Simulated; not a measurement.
# AlN (F-43m): Bi_Al, q = 0, part 2 of 2

How does the lattice of AlN (F-43m) respond to Bi_Al at charge 0, and which states lie at the filling edge? The model is a cell of 54 host atoms with 1 Al taken out and 1 Bi put in.

Plane-wave PAW DFT, r2SCAN; relaxation and single points of a defect supercell.

So far: Set-up; Relaxation, r2SCAN.

### 3. Single point on the relaxed structure

Level of this step: plane-wave PAW DFT, r2SCAN; single point of a neutral defect supercell on the structure relaxed with r2SCAN; PAW set soft_1.

Defect states can disperse in a cell of this size, so the energy is taken again at a 2×2×2 shifted mesh, on the relaxed structure. This run also reports how far each state near the gap is spread.

The sampling is now a 2×2×2 shifted mesh.

The input, q0.point/input.yaml:

```yaml
crystal:
  checkpoint: "../q0.relax.run"
  host: checkpoint
basis:
  ecutwfc: 500
  xc_grid: 2
hamiltonian:
  xc: r2scan
  pseudopotentials: { kind: paw, paw: { folder: soft_1 } }
kpoints:
  mp_grid: { grid: [2, 2, 2], shift: [0.5, 0.5, 0.5] }
scf:
  occupations: { method: fermi_dirac, width: 0.01 }
  max_iter: 60
output:
  forces: true
  eigenvalues: true
  charged_corrections:
    epsilon: 4.64
    static_epsilon: 8.51
    defect_position: [0.333333, 0.666667, 0.666667]
  eigenstates: { localisation: true }
  populations: true
  band_densities: [{ bands: [v1, v1] }, { bands: [c1, c1] }]
  write_density: true
  write_potential: true
  volumetric_format: npy
  elf: true
checkpoint:
  read: "../q0.relax.run"
  write: "../q0.point.run"
  compress: false
  write_wavefunctions: false
  write_every: 100000
```

On the command line:

```
$ dft run input.yaml --threads 4 --pin off --max-ram 7536MiB --backend cpu --events-out ev --progress --plain --runs-dir out
```

Numbers of over 12 decimals in the logs are rounded to 6 here.

The log of the run:

```text
[...]
crystal.checkpoint: the structure is that of <dir>, a `relax` run, at its step 8: its result, under r2scan at a charge of 0 e; 54 atoms read, 0 with a starting moment; crystal.structure_sha256 for this input is
[...]
Crystal: 54 atoms, lattice volume = 563.102 Å³
Basis set: ecut = 500 eV, 14331 PW (Γ), exchange–correlation on 144×144×144 points (8 copies of the dense FFT grid, shifted against one another)
Bands: 168, of which v1, the nominal top of the filled ones, is band 114 counted from 1 (113 counted from 0)
Symmetry: 1 space group operations
[...]
k-points: 4 of 8 (time reversal used)
[...]
SCF iter   7: F=-36932.297567 eV  HF=-36932.297567 eV  |F-HF|=4.96e-8  |Δ(HF+E_count)|=   1.07e-7  Δρ=4.57e-6  dr2=9.22e-8  dr2_τ=1.68e-8  ethr=4.39e-11  ⟨swp⟩=13.2  Hψ=4317  notcnv=0
SCF 1 converged in 7 iterations: F = -36932.297567 eV  dr2 = 9.22e-8
[...]
SCF converged after 7 iterations
Free energy (F): -36932.297567 eV
[...]
Internal energy: -36932.297567 eV  (E = F + TS)
E sigma→0 (E₀):  -36932.297567 eV
Fermi energy:    10.716176 eV
[...]
--- Forces (eV/Å), atoms counted from 1 ---
  atom   1  Al     0.03284788     0.05484841     0.05650148
  atom   2  N     -0.04442961    -0.04027893    -0.04006417
  [... 15 atoms left out ...]
  atom  18  N     -0.10237854    -0.11250743    -0.11085188
  [... 2 atoms left out ...]
  atom  21  Al     0.11572847     0.04227017     0.00854618
  [... 1 atom left out ...]
  atom  23  Al     0.00851329     0.05523555     0.00536943
  [... 6 atoms left out ...]
  atom  30  N     -0.11406305    -0.09645104    -0.11681709
  atom  31  Al     0.01116326     0.00918146     0.05488176
  [... 1 atom left out ...]
  atom  33  Al     0.02556524     0.02629778     0.06501819
  atom  34  N     -0.11210922    -0.11585208    -0.10357925
  atom  35  Bi     0.09936666     0.08780927     0.09808123
  atom  36  N      0.05152452     0.04920507     0.04712122
  [... 16 atoms left out ...]
  atom  53  Al     0.05350120     0.01067717     0.00783483
  [... 1 atom left out ...]
  max |Σ_I F_I| component: 1.83e-2 eV/Å
--- Band table (eV) ---
[...]
[... further k-points left out ...]
--- Löwdin populations: 54 sites ---
  site symbol       q [e]
     0     Al      1.8888
     1      N      6.0439
  [... 15 atoms left out ...]
    17      N      6.0496
  [... 2 atoms left out ...]
    20     Al      1.9008
  [... 1 atom left out ...]
    22     Al      1.8986
  [... 6 atoms left out ...]
    29      N      6.0494
    30     Al      1.8986
  [... 1 atom left out ...]
    32     Al      1.9045
    33      N      6.0494
    34     Bi     13.6749
    35      N      6.0237
  [... 16 atoms left out ...]
    52     Al      1.8985
  [... 1 atom left out ...]
  spilling = 0.007906 (of n_electrons = 228.000000)
--- Band densities, each state counted as filled ---
  window                                       electrons  max residual (eV)  cut levels
  bands: [v1, v1]                               2.000000             1.8e-9           0
  bands: [c1, c1]                               2.000000             3.3e-4           0
```

Elapsed: 48 s, on 4 threads of Arm Neoverse V1, shared host; peak memory 2.6 GiB; 3.1 min of CPU time.

Under r2SCAN at a 2×2×2 shifted mesh the largest force component on this structure is 0.12 eV/Å, so it isn't at rest in these settings.

States next to the filling edge at the first k-point, on the run's own zero (eigenstates.tsv). The participation number counts the atoms that a state is spread over, of 54; bands count from 0.

```
spin  band  energy (eV)  occupation  participation  largest share on  share
both   108        6.856        2.00           27.9               N54   0.09
both   109        6.972        2.00           27.1               N44   0.06
both   110        6.973        2.00           27.1                N2   0.06
both   111        7.248        2.00           15.4               N20   0.13
both   112        7.249        2.00           15.3               N50   0.13
both   113        9.743        2.00            7.0              Bi35   0.18
both   114       11.797        0.00           18.6              Bi35   0.17
both   115       12.070        0.00           25.1              Bi35   0.14
both   116       12.072        0.00           25.1              Bi35   0.14
both   117       12.470        0.00           49.6               N10   0.03
both   118       12.745        0.00           39.2              Bi35   0.07
```

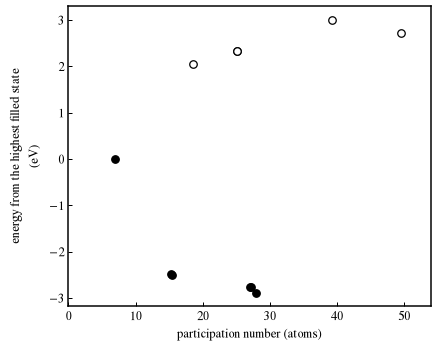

States next to the filling edge at the first k-point: energy against spread. Filled marks are occupied, open marks empty.

Under r2SCAN at the first k-point of a 2×2×2 shifted mesh, the highest filled state is spread over 7 of 54 atoms, and the lowest empty one, 2.05 eV above it, is spread over 19 of 54 atoms.

Löwdin populations of the atoms near the centre, and their excess over far atoms of the same element, which can also hold differences between inequivalent host sites (the log counts sites from 0):

```
atom  distance from the centre (Å)  electrons  excess
Bi35                          0.06     13.675       -
 N36                          2.16      6.024  -0.030
 N34                          2.23      6.049  -0.004
 N30                          2.24      6.049  -0.004
 N18                          2.24      6.050  -0.004
Al53                          3.13      1.899   0.014
Al23                          3.13      1.899   0.014
Al31                          3.14      1.899   0.014
```

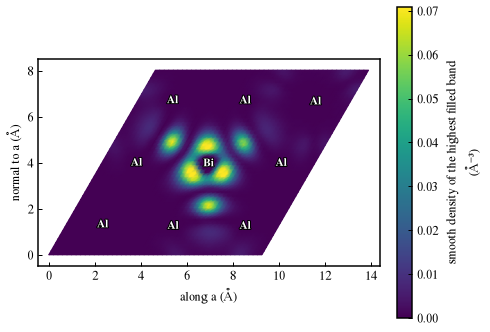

Smooth density of the highest filled band in the ac plane at fractional y = 0.667, through the centre, with atoms of Al and Bi within 0.45 Å of it.

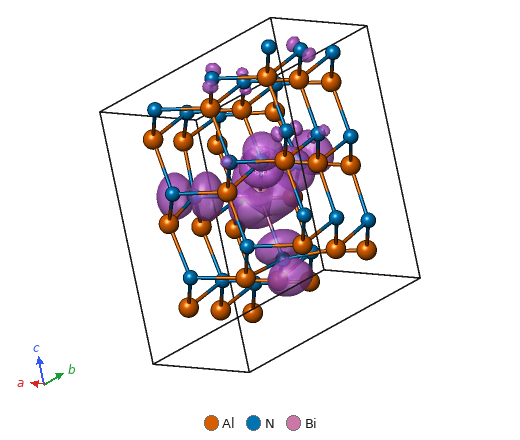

Surface of smooth density of the highest filled band = 0.027 Å⁻³, which holds about 70 % of the integral of its size.

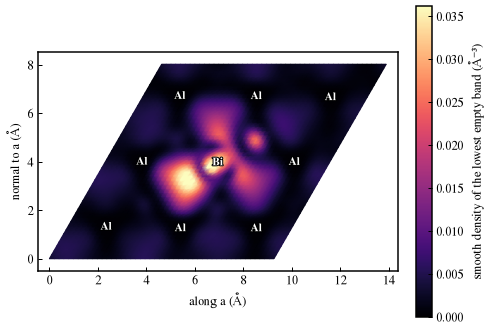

Smooth density of the lowest empty band in the ac plane at fractional y = 0.667, through the centre, with atoms of Al and Bi within 0.45 Å of it.

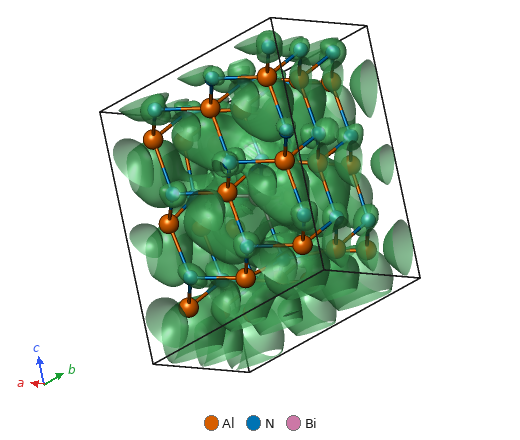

Surface of smooth density of the lowest empty band = 0.0037 Å⁻³, which holds about 70 % of the integral of its size.

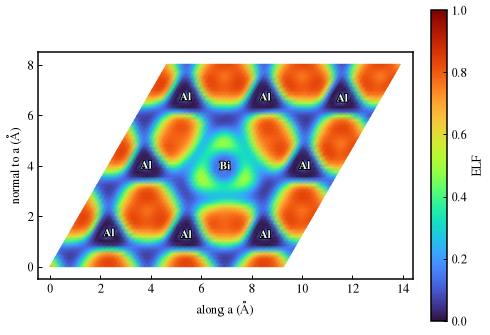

ELF in the ac plane at fractional y = 0.667, through the centre, with atoms of Al and Bi within 0.45 Å of it. It is the smooth field of the valence electrons, not physical close to the nuclei.

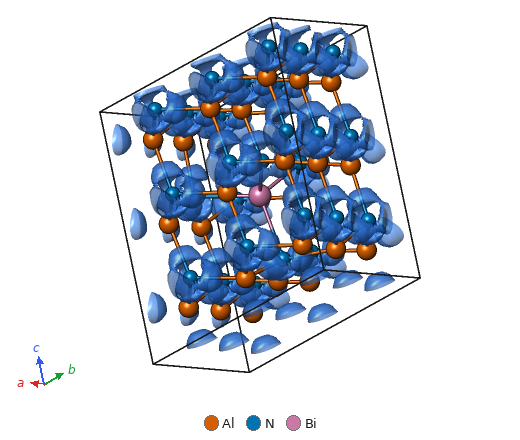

Surface of ELF = 0.82.

From the caveats of place-levels on the r2SCAN run of this state at a 2×2×2 shifted mesh, each cut to its opening words:

- charge 0: its alignment with the host at atomic sites is doubtful: the mean over the far sites moves by +0.2793 eV from their farther parts to their nearer, more than [...]

### 4. What came out

```json
{
 "charge": "0",
 "total moment": "none, the run has no spin polarisation",
 "energy gained in the first finished relaxation of this state as set up": "6.19 eV, from the randomly displaced start",
 "largest displacement from the ideal sites": "0.35 Å",
 "neighbours of Bi35": "N 2.21, N 2.22, N 2.22, N 2.22, Al 3.10, Al 3.10, Al 3.10, Al 3.15, Al 3.15, Al 3.15, Al 3.15, Al 3.15, Al 3.15 Å",
 "move of Bi35 off its site": "0.06 Å",
 "highest filled state at the first k-point": "spread over 7 of 54 atoms",
 "lowest empty state at the first k-point": "2.05 eV above it, spread over 19 of 54 atoms"
}
```

In words: At charge 0 the cell relaxes by 6.19 eV from its start (a figure that depends in part on that start) in its first finished relaxation; after the last one (r2SCAN) atoms stand up to 0.35 Å from the ideal sites; at the first k-point the highest filled state is spread over 7 of 54 atoms and the lowest empty one lies 2.05 eV above it. place-levels (r2SCAN) holds charge 0 at 0 μB, and puts (+1/0) at 2.65 eV and (0/−1) at 4.25 eV above the valence top, with a gap of 3.92 eV. The energy fell by 6.190 eV from the randomly displaced start; against the sites as typed, N18 ends farthest off, by 0.35 Å, once the mean shift is taken out. Keep in mind: r2SCAN makes the gap too small and tends to spread out bound carriers; spin–orbit coupling, which can matter with heavy atoms, is left out; force components of up to 0.12 eV/Å remain in a run at the final settings.

[Logs are printed without paths, hosts, clocks, repeated set-up lines and the standing remarks that a program may print on its own settings, such as how far it seeks lower states.]

[Hosts, paths, dates, database ids (printed as entryN), source tags and the programs' standing remarks are cut or masked in the printed files.]

[A defect's name tells the site on which it was built; relaxed atoms can leave that site.]

[For some hosts the program warned that the k-mesh of the response run may be too coarse for force constants and the static dielectric constant; such warnings are not shown here.]
